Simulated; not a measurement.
**LiMgH (singlet): SPW92, PBE, r2SCAN, PBE0, B3LYP over a scan of the angle Li1–Mg2–H3, cc-pVTZ**

Aim: run LiMgH (singlet) with these functionals over a scan of the angle Li1–Mg2–H3, and hold them against the top wave-function level at the same points.

Computed with an electronic-structure code, Gaussian basis. Level: cc-pVTZ, all electrons in the functionals.

The runs, in order: SPW92, PBE, r2SCAN, PBE0, B3LYP, at 73.0°; 84.1°; 102.8°; 124.2°; 143.6°; 158.8°; 180.0°.

24 further runs of the same task are left out: 14 for a known fault of the program, 6 that didn't finish, 4 set aside as unsound or not needed.

**1. The system**

The geometry derives from a PBE0/def2-TZVP stationary point (not a proven minimum). One angle is set to the value named; bond lengths are kept.

3 atoms, charge 0, spin multiplicity 1.

Atoms are counted from 1 here; the program's logs count them from 0.

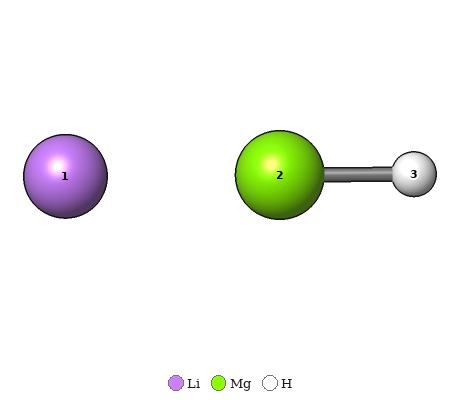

The geometry (lithium purple, magnesium green, hydrogen white); atoms are numbered from 1 in the order of the file.

No dispersion term is added. B3LYP takes the VWN-RPA correlation.

The geometry shown and the zero of energy belong to the point 180.0°. The yardstick, FCI, and other wave-function levels (R restricted, U unrestricted, valence and pair active spaces) come from earlier runs.

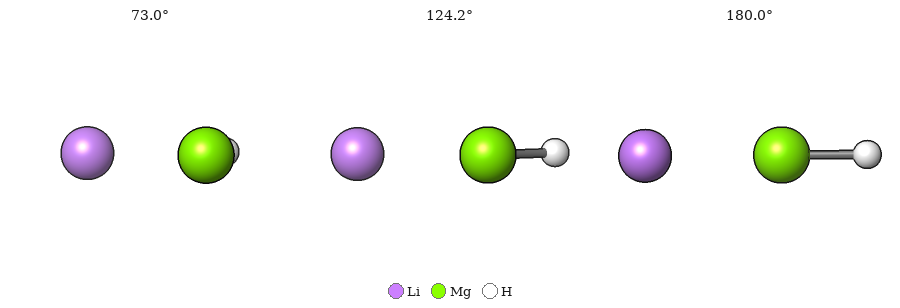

Three points of the scan; sticks are drawn by distance.

**2. SPW92, 73.0°**

in.yaml reads:

```yaml
crystal:
  periodic: [false, false, false]
  atoms:
    - {symbol: Li, position_ang: [1.716191, 0.000000, 1.334836]}
    - {symbol: Mg, position_ang: [-0.526490, 0.000000, -0.324660]}
    - {symbol: H, position_ang: [0.877286, 0.000000, -1.363399]}
basis:
  gaussian: {orbitals: cc-pVTZ}
magnetization: {spin_polarized: true, initial_magnetization: 0}
hamiltonian: {xc: {name: SPW92}}
```

Started as:

```sh
$ dft run in.yaml --threads 1 --pin off --events-out ev --progress --plain --max-ram 2393MiB
```

Standard output, shortened:

```text
Functional definition: SPW92
  name "SPW92"
  cite "Dirac, Proc. Camb. Phil. Soc. 26, 376 (1930) doi:10.1017/S0305004100016108"
  cite "Slater, Phys. Rev. 81, 385 (1951) doi:10.1103/PhysRev.81.385"
  cite "Perdew & Wang, Phys. Rev. B 45, 13244 (1992) doi:10.1103/PhysRevB.45.13244"
[...]
462 factors; their error is unknown
[...]
mean field -5633.56781109 eV, -207.0297984880 hartree, gradient 4.3e-6 eV, S^2 0.107503; 12 other end points of the search recorded, 0 dependent functions left out
reference -5633.56785373 eV, -207.0298000550 hartree; 8, 8 occupied and 70, 70 virtual orbitals, 462 factors
Total energy: -5633.56785373 eV, -207.0298000550 hartree
```

Wall time 8 s (1 thread of Arm Neoverse V1, shared host).

From the report: ⟨S²⟩ of the determinant 0.108 (pure singlet: 0.00).

**3. SPW92, 84.1°**

in.yaml reads:

```yaml
crystal:
  periodic: [false, false, false]
  atoms:
    - {symbol: Li, position_ang: [1.585326, 0.000000, 1.503044]}
    - {symbol: Mg, position_ang: [-0.486343, 0.000000, -0.365572]}
    - {symbol: H, position_ang: [0.810390, 0.000000, -1.535207]}
basis:
  gaussian: {orbitals: cc-pVTZ}
magnetization: {spin_polarized: true, initial_magnetization: 0}
hamiltonian: {xc: {name: SPW92}}
```

Same command.

Standard output, shortened:

```text
Functional definition: SPW92
  name "SPW92"
  cite "Dirac, Proc. Camb. Phil. Soc. 26, 376 (1930) doi:10.1017/S0305004100016108"
  cite "Slater, Phys. Rev. 81, 385 (1951) doi:10.1103/PhysRev.81.385"
  cite "Perdew & Wang, Phys. Rev. B 45, 13244 (1992) doi:10.1103/PhysRevB.45.13244"
[...]
462 factors; their error is unknown
[...]
mean field -5633.62870204 eV, -207.0320361893 hartree, gradient 8.7e-6 eV, S^2 0.000000; 4 other end points of the search recorded, 0 dependent functions left out
reference -5633.62874425 eV, -207.0320377405 hartree; 8, 8 occupied and 70, 70 virtual orbitals, 462 factors
Total energy: -5633.62874425 eV, -207.0320377405 hartree
```

Run time: 3.1 s. Hardware: 1 thread of Arm Neoverse V1, shared host.

From the report: ⟨S²⟩ of the determinant 0.000 (pure singlet: 0.00).

**4. SPW92, 102.8°**

in.yaml reads:

```yaml
crystal:
  periodic: [false, false, false]
  atoms:
    - {symbol: Li, position_ang: [1.331949, 0.000000, 1.753802]}
    - {symbol: Mg, position_ang: [-0.408613, 0.000000, -0.426562]}
    - {symbol: H, position_ang: [0.680868, 0.000000, -1.791331]}
basis:
  gaussian: {orbitals: cc-pVTZ}
magnetization: {spin_polarized: true, initial_magnetization: 0}
hamiltonian: {xc: {name: SPW92}}
```

Launched as before.

Standard output, shortened:

```text
Functional definition: SPW92
  name "SPW92"
  cite "Dirac, Proc. Camb. Phil. Soc. 26, 376 (1930) doi:10.1017/S0305004100016108"
  cite "Slater, Phys. Rev. 81, 385 (1951) doi:10.1103/PhysRev.81.385"
  cite "Perdew & Wang, Phys. Rev. B 45, 13244 (1992) doi:10.1103/PhysRevB.45.13244"
[...]
462 factors; their error is unknown
[...]
mean field -5633.85684876 eV, -207.0404204266 hartree, gradient 2.0e-5 eV, S^2 0.000000; 3 other end points of the search recorded, 0 dependent functions left out
reference -5633.85689113 eV, -207.0404219836 hartree; 8, 8 occupied and 70, 70 virtual orbitals, 462 factors
Total energy: -5633.85689113 eV, -207.0404219836 hartree
```

Run time: 2.3 s. Hardware: 1 thread of Arm Neoverse V1, shared host.

From the report: ⟨S²⟩ of the determinant 0.000 (pure singlet: 0.00).

**5. SPW92, 124.2°**

in.yaml reads:

```yaml
crystal:
  periodic: [false, false, false]
  atoms:
    - {symbol: Li, position_ang: [0.999005, 0.000000, 1.983249]}
    - {symbol: Mg, position_ang: [-0.306473, 0.000000, -0.482368]}
    - {symbol: H, position_ang: [0.510673, 0.000000, -2.025688]}
basis:
  gaussian: {orbitals: cc-pVTZ}
magnetization: {spin_polarized: true, initial_magnetization: 0}
hamiltonian: {xc: {name: SPW92}}
```

Same command.

Standard output, shortened:

```text
Functional definition: SPW92
  name "SPW92"
  cite "Dirac, Proc. Camb. Phil. Soc. 26, 376 (1930) doi:10.1017/S0305004100016108"
  cite "Slater, Phys. Rev. 81, 385 (1951) doi:10.1103/PhysRev.81.385"
  cite "Perdew & Wang, Phys. Rev. B 45, 13244 (1992) doi:10.1103/PhysRevB.45.13244"
[...]
462 factors; their error is unknown
[...]
mean field -5634.12267697 eV, -207.0501894331 hartree, gradient 1.2e-5 eV, S^2 0.000000; 1 other end points of the search recorded, 0 dependent functions left out
reference -5634.12271985 eV, -207.0501910090 hartree; 8, 8 occupied and 70, 70 virtual orbitals, 462 factors
Total energy: -5634.12271985 eV, -207.0501910090 hartree
```

It took 1.2 s on 1 thread of Arm Neoverse V1, shared host.

From the report: ⟨S²⟩ of the determinant 0.000 (pure singlet: 0.00).

**6. SPW92, 143.6°**

in.yaml reads:

```yaml
crystal:
  periodic: [false, false, false]
  atoms:
    - {symbol: Li, position_ang: [0.666818, 0.000000, 2.131823]}
    - {symbol: Mg, position_ang: [-0.204565, 0.000000, -0.518504]}
    - {symbol: H, position_ang: [0.340865, 0.000000, -2.177441]}
basis:
  gaussian: {orbitals: cc-pVTZ}
magnetization: {spin_polarized: true, initial_magnetization: 0}
hamiltonian: {xc: {name: SPW92}}
```

Same command.

Standard output, shortened:

```text
Functional definition: SPW92
  name "SPW92"
  cite "Dirac, Proc. Camb. Phil. Soc. 26, 376 (1930) doi:10.1017/S0305004100016108"
  cite "Slater, Phys. Rev. 81, 385 (1951) doi:10.1103/PhysRev.81.385"
  cite "Perdew & Wang, Phys. Rev. B 45, 13244 (1992) doi:10.1103/PhysRevB.45.13244"
[...]
462 factors; their error is unknown
[...]
mean field -5634.29917906 eV, -207.0566757655 hartree, gradient 3.7e-5 eV, S^2 0.000000; 1 other end points of the search recorded, 0 dependent functions left out
reference -5634.29922264 eV, -207.0566773668 hartree; 8, 8 occupied and 70, 70 virtual orbitals, 462 factors
Total energy: -5634.29922264 eV, -207.0566773668 hartree
```

It took 1.3 s on 1 thread of Arm Neoverse V1, shared host.

From the report: ⟨S²⟩ of the determinant 0.000 (pure singlet: 0.00).

**7. SPW92, 158.8°**

in.yaml reads:

```yaml
crystal:
  periodic: [false, false, false]
  atoms:
    - {symbol: Li, position_ang: [0.235059, 0.000000, 2.400361]}
    - {symbol: Mg, position_ang: [-0.278147, 0.000000, -0.341930]}
    - {symbol: H, position_ang: [0.043088, 0.000000, -2.058430]}
basis:
  gaussian: {orbitals: cc-pVTZ}
magnetization: {spin_polarized: true, initial_magnetization: 0}
hamiltonian: {xc: {name: SPW92}}
```

Same command.

Standard output, shortened:

```text
Functional definition: SPW92
  name "SPW92"
  cite "Dirac, Proc. Camb. Phil. Soc. 26, 376 (1930) doi:10.1017/S0305004100016108"
  cite "Slater, Phys. Rev. 81, 385 (1951) doi:10.1103/PhysRev.81.385"
  cite "Perdew & Wang, Phys. Rev. B 45, 13244 (1992) doi:10.1103/PhysRevB.45.13244"
[...]
462 factors; their error is unknown
[...]
mean field -5634.38605716 eV, -207.0598684766 hartree, gradient 9.5e-6 eV, S^2 0.000000; 1 other end points of the search recorded, 0 dependent functions left out
reference -5634.38610113 eV, -207.0598700924 hartree; 8, 8 occupied and 70, 70 virtual orbitals, 462 factors
Total energy: -5634.38610113 eV, -207.0598700924 hartree
```

Wall time 1.2 s (1 thread of Arm Neoverse V1, shared host).

From the report: ⟨S²⟩ of the determinant 0.000 (pure singlet: 0.00).

**8. SPW92, 180.0°**

in.yaml reads:

```yaml
crystal:
  periodic: [false, false, false]
  atoms:
    - {symbol: Li, position_ang: [0.000000, 0.000000, 2.442033]}
    - {symbol: Mg, position_ang: [0.000000, 0.000000, -0.347867]}
    - {symbol: H, position_ang: [0.000000, 0.000000, -2.094167]}
basis:
  gaussian: {orbitals: cc-pVTZ}
magnetization: {spin_polarized: true, initial_magnetization: 0}
hamiltonian: {xc: {name: SPW92}}
```

Launched as before.

Standard output, shortened:

```text
Functional definition: SPW92
  name "SPW92"
  cite "Dirac, Proc. Camb. Phil. Soc. 26, 376 (1930) doi:10.1017/S0305004100016108"
  cite "Slater, Phys. Rev. 81, 385 (1951) doi:10.1103/PhysRev.81.385"
  cite "Perdew & Wang, Phys. Rev. B 45, 13244 (1992) doi:10.1103/PhysRevB.45.13244"
[...]
462 factors; their error is unknown
[...]
mean field -5634.43067763 eV, -207.0615082485 hartree, gradient 6.1e-6 eV, S^2 0.000000; 1 other end points of the search recorded, 0 dependent functions left out
reference -5634.43072180 eV, -207.0615098718 hartree; 8, 8 occupied and 70, 70 virtual orbitals, 462 factors
Total energy: -5634.43072180 eV, -207.0615098718 hartree
```

Run time: 1.5 s. Hardware: 1 thread of Arm Neoverse V1, shared host.

From the report: ⟨S²⟩ of the determinant 0.000 (pure singlet: 0.00).

**9. PBE, 73.0°**

in.yaml reads:

```yaml
crystal:
  periodic: [false, false, false]
  atoms:
    - {symbol: Li, position_ang: [1.716191, 0.000000, 1.334836]}
    - {symbol: Mg, position_ang: [-0.526490, 0.000000, -0.324660]}
    - {symbol: H, position_ang: [0.877286, 0.000000, -1.363399]}
basis:
  gaussian: {orbitals: cc-pVTZ}
magnetization: {spin_polarized: true, initial_magnetization: 0}
hamiltonian: {xc: {name: PBE}}
output: {orbitals: {seedname: orbitals}}
```

Same command.

Standard output, shortened:

```text
Functional definition: PBE
  name "PBE"
  cite "Perdew, Burke & Ernzerhof, Phys. Rev. Lett. 77, 3865 (1996) doi:10.1103/PhysRevLett.77.3865"
  parent pbe
[...]
462 factors; their error is unknown
[...]
mean field -5659.43510586 eV, -207.9804040374 hartree, gradient 5.4e-5 eV, S^2 0.399606; 11 other end points of the search recorded, 0 dependent functions left out
reference -5659.43515356 eV, -207.9804057903 hartree; 8, 8 occupied and 70, 70 virtual orbitals, 462 factors
Total energy: -5659.43515356 eV, -207.9804057903 hartree
```

It took 16 s on 1 thread of Arm Neoverse V1, shared host.

From the report: ⟨S²⟩ of the determinant 0.400 (pure singlet: 0.00).

**10. PBE, 84.1°**

in.yaml reads:

```yaml
crystal:
  periodic: [false, false, false]
  atoms:
    - {symbol: Li, position_ang: [1.585326, 0.000000, 1.503044]}
    - {symbol: Mg, position_ang: [-0.486343, 0.000000, -0.365572]}
    - {symbol: H, position_ang: [0.810390, 0.000000, -1.535207]}
basis:
  gaussian: {orbitals: cc-pVTZ}
magnetization: {spin_polarized: true, initial_magnetization: 0}
hamiltonian: {xc: {name: PBE}}
output: {orbitals: {seedname: orbitals}}
```

Launched as before.

Standard output, shortened:

```text
Functional definition: PBE
  name "PBE"
  cite "Perdew, Burke & Ernzerhof, Phys. Rev. Lett. 77, 3865 (1996) doi:10.1103/PhysRevLett.77.3865"
  parent pbe
[...]
462 factors; their error is unknown
[...]
mean field -5659.47250041 eV, -207.9817782617 hartree, gradient 1.8e-5 eV, S^2 0.211803; 12 other end points of the search recorded, 0 dependent functions left out
reference -5659.47254713 eV, -207.9817799788 hartree; 8, 8 occupied and 70, 70 virtual orbitals, 462 factors
Total energy: -5659.47254713 eV, -207.9817799788 hartree
```

Run time: 14 s. Hardware: 1 thread of Arm Neoverse V1, shared host.

From the report: ⟨S²⟩ of the determinant 0.212 (pure singlet: 0.00).

**11. PBE, 102.8°**

in.yaml reads:

```yaml
crystal:
  periodic: [false, false, false]
  atoms:
    - {symbol: Li, position_ang: [1.331949, 0.000000, 1.753802]}
    - {symbol: Mg, position_ang: [-0.408613, 0.000000, -0.426562]}
    - {symbol: H, position_ang: [0.680868, 0.000000, -1.791331]}
basis:
  gaussian: {orbitals: cc-pVTZ}
magnetization: {spin_polarized: true, initial_magnetization: 0}
hamiltonian: {xc: {name: PBE}}
output: {orbitals: {seedname: orbitals}}
```

Same command.

Standard output, shortened:

```text
Functional definition: PBE
  name "PBE"
  cite "Perdew, Burke & Ernzerhof, Phys. Rev. Lett. 77, 3865 (1996) doi:10.1103/PhysRevLett.77.3865"
  parent pbe
[...]
462 factors; their error is unknown
[...]
mean field -5659.69463661 eV, -207.9899416165 hartree, gradient 7.2e-6 eV, S^2 0.000000; 4 other end points of the search recorded, 0 dependent functions left out
reference -5659.69468089 eV, -207.9899432439 hartree; 8, 8 occupied and 70, 70 virtual orbitals, 462 factors
Total energy: -5659.69468089 eV, -207.9899432439 hartree
```

Run time: 8 s. Hardware: 1 thread of Arm Neoverse V1, shared host.

From the report: ⟨S²⟩ of the determinant 0.000 (pure singlet: 0.00).

**12. PBE, 124.2°**

in.yaml reads:

```yaml
crystal:
  periodic: [false, false, false]
  atoms:
    - {symbol: Li, position_ang: [0.999005, 0.000000, 1.983249]}
    - {symbol: Mg, position_ang: [-0.306473, 0.000000, -0.482368]}
    - {symbol: H, position_ang: [0.510673, 0.000000, -2.025688]}
basis:
  gaussian: {orbitals: cc-pVTZ}
magnetization: {spin_polarized: true, initial_magnetization: 0}
hamiltonian: {xc: {name: PBE}}
output: {orbitals: {seedname: orbitals}}
```

The command is unchanged.

Standard output, shortened:

```text
Functional definition: PBE
  name "PBE"
  cite "Perdew, Burke & Ernzerhof, Phys. Rev. Lett. 77, 3865 (1996) doi:10.1103/PhysRevLett.77.3865"
  parent pbe
[...]
462 factors; their error is unknown
[...]
mean field -5659.96431648 eV, -207.9998521692 hartree, gradient 1.4e-5 eV, S^2 0.000000; 4 other end points of the search recorded, 0 dependent functions left out
reference -5659.96436140 eV, -207.9998538198 hartree; 8, 8 occupied and 70, 70 virtual orbitals, 462 factors
Total energy: -5659.96436140 eV, -207.9998538198 hartree
```

Run time: 3.8 s. Hardware: 1 thread of Arm Neoverse V1, shared host.

From the report: ⟨S²⟩ of the determinant 0.000 (pure singlet: 0.00).

**13. PBE, 143.6°**

in.yaml reads:

```yaml
crystal:
  periodic: [false, false, false]
  atoms:
    - {symbol: Li, position_ang: [0.666818, 0.000000, 2.131823]}
    - {symbol: Mg, position_ang: [-0.204565, 0.000000, -0.518504]}
    - {symbol: H, position_ang: [0.340865, 0.000000, -2.177441]}
basis:
  gaussian: {orbitals: cc-pVTZ}
magnetization: {spin_polarized: true, initial_magnetization: 0}
hamiltonian: {xc: {name: PBE}}
output: {orbitals: {seedname: orbitals}}
```

Same command.

Standard output, shortened:

```text
Functional definition: PBE
  name "PBE"
  cite "Perdew, Burke & Ernzerhof, Phys. Rev. Lett. 77, 3865 (1996) doi:10.1103/PhysRevLett.77.3865"
  parent pbe
[...]
462 factors; their error is unknown
[...]
mean field -5660.14371298 eV, -208.0064448689 hartree, gradient 9.8e-6 eV, S^2 0.000000; 3 other end points of the search recorded, 0 dependent functions left out
reference -5660.14375870 eV, -208.0064465491 hartree; 8, 8 occupied and 70, 70 virtual orbitals, 462 factors
Total energy: -5660.14375870 eV, -208.0064465491 hartree
```

It took 3.4 s on 1 thread of Arm Neoverse V1, shared host.

From the report: ⟨S²⟩ of the determinant 0.000 (pure singlet: 0.00).

**14. PBE, 158.8°**

in.yaml reads:

```yaml
crystal:
  periodic: [false, false, false]
  atoms:
    - {symbol: Li, position_ang: [0.235059, 0.000000, 2.400361]}
    - {symbol: Mg, position_ang: [-0.278147, 0.000000, -0.341930]}
    - {symbol: H, position_ang: [0.043088, 0.000000, -2.058430]}
basis:
  gaussian: {orbitals: cc-pVTZ}
magnetization: {spin_polarized: true, initial_magnetization: 0}
hamiltonian: {xc: {name: PBE}}
output: {orbitals: {seedname: orbitals}}
```

The command is unchanged.

Standard output, shortened:

```text
Functional definition: PBE
  name "PBE"
  cite "Perdew, Burke & Ernzerhof, Phys. Rev. Lett. 77, 3865 (1996) doi:10.1103/PhysRevLett.77.3865"
  parent pbe
[...]
462 factors; their error is unknown
[...]
mean field -5660.23216088 eV, -208.0096952691 hartree, gradient 2.8e-5 eV, S^2 0.000000; 3 other end points of the search recorded, 0 dependent functions left out
reference -5660.23220700 eV, -208.0096969641 hartree; 8, 8 occupied and 70, 70 virtual orbitals, 462 factors
Total energy: -5660.23220700 eV, -208.0096969641 hartree
```

It took 3.2 s on 1 thread of Arm Neoverse V1, shared host.

From the report: ⟨S²⟩ of the determinant 0.000 (pure singlet: 0.00).

**15. PBE, 180.0°**

in.yaml reads:

```yaml
crystal:
  periodic: [false, false, false]
  atoms:
    - {symbol: Li, position_ang: [0.000000, 0.000000, 2.442033]}
    - {symbol: Mg, position_ang: [0.000000, 0.000000, -0.347867]}
    - {symbol: H, position_ang: [0.000000, 0.000000, -2.094167]}
basis:
  gaussian: {orbitals: cc-pVTZ}
magnetization: {spin_polarized: true, initial_magnetization: 0}
hamiltonian: {xc: {name: PBE}}
output: {orbitals: {seedname: orbitals}}
```

The command is unchanged.

Standard output, shortened:

```text
Functional definition: PBE
  name "PBE"
  cite "Perdew, Burke & Ernzerhof, Phys. Rev. Lett. 77, 3865 (1996) doi:10.1103/PhysRevLett.77.3865"
  parent pbe
[...]
462 factors; their error is unknown
[...]
mean field -5660.27763791 eV, -208.0113665191 hartree, gradient 8.7e-6 eV, S^2 0.000000; 2 other end points of the search recorded, 0 dependent functions left out
reference -5660.27768424 eV, -208.0113682218 hartree; 8, 8 occupied and 70, 70 virtual orbitals, 462 factors
Total energy: -5660.27768424 eV, -208.0113682218 hartree
```

It took 3 s on 1 thread of Arm Neoverse V1, shared host.

From the report: ⟨S²⟩ of the determinant 0.000 (pure singlet: 0.00).

**16. r2SCAN, 73.0°**

in.yaml reads:

```yaml
crystal:
  periodic: [false, false, false]
  atoms:
    - {symbol: Li, position_ang: [1.716191, 0.000000, 1.334836]}
    - {symbol: Mg, position_ang: [-0.526490, 0.000000, -0.324660]}
    - {symbol: H, position_ang: [0.877286, 0.000000, -1.363399]}
basis:
  gaussian: {orbitals: cc-pVTZ}
magnetization: {spin_polarized: true, initial_magnetization: 0}
hamiltonian: {xc: {name: r2SCAN}}
output: {forces: true}
```

Launched as before.

Standard output:

```text
Functional definition: r2SCAN
  name "r2SCAN"
  cite "Furness, Kaplan, Ning, Perdew & Sun, J. Phys. Chem. Lett. 11, 8208 (2020) doi:10.1021/acs.jpclett.0c02405"
  cite "Furness, Kaplan, Ning, Perdew & Sun, J. Phys. Chem. Lett. 11, 9248 (2020) doi:10.1021/acs.jpclett.0c03077"
  parent r2scan
  parameter k0 = 0.174
  parameter k1 = 0.065
  parameter a1 = 4.9479
  exchange = r2scan_x(k0 = k0, k1 = k1, a1 = a1)
  correlation = r2scan_c
462 factors; their error is unknown
mean field evaluation 1: about -5661.3723 eV, gradient 9.8e0 eV
mean field evaluation 2: about -5661.5496 eV, gradient 8.0e0 eV
mean field evaluation 4: about -5662.4233 eV, gradient 1.9e0 eV
mean field evaluation 8: about -5662.5154 eV, gradient 5.2e-2 eV
mean field evaluation 16: about -5662.4956 eV, gradient 5.9e-5 eV
mean field evaluation 32: about -5661.3810 eV, gradient 3.2e0 eV
mean field evaluation 64: about -5662.6058 eV, gradient 8.3e-1 eV
mean field -5662.64546598 eV, -208.0983825958 hartree, gradient 9.1e-6 eV, S^2 0.583421; 7 other end points of the search recorded, 0 dependent functions left out
the calculation of the forces begins
reference -5662.64550416 eV, -208.0983839990 hartree; 8, 8 occupied and 70, 70 virtual orbitals, 462 factors
Total energy: -5662.64550416 eV, -208.0983839990 hartree
Atom 0 at     1.716191     0.000000     1.334836 Å, force    -0.070598    -0.000000    -0.162197 eV/Å
Atom 1 at    -0.526490     0.000000    -0.324660 Å, force    -0.406874    -0.000000     0.339841 eV/Å
Atom 2 at     0.877286     0.000000    -1.363399 Å, force     0.477473     0.000000    -0.177644 eV/Å
Dipole moment:     0.727414    -0.000000     0.294401 e Å
```

Wall time 21 s (1 thread of Arm Neoverse V1, shared host).

From the report: ⟨S²⟩ of the determinant 0.583 (pure singlet: 0.00). The determinant is far from a pure spin state, so its energy mixes those of several spin states (harmless only where they are near-degenerate, as at dissociation).

(Part 1 of 3 ends here.)
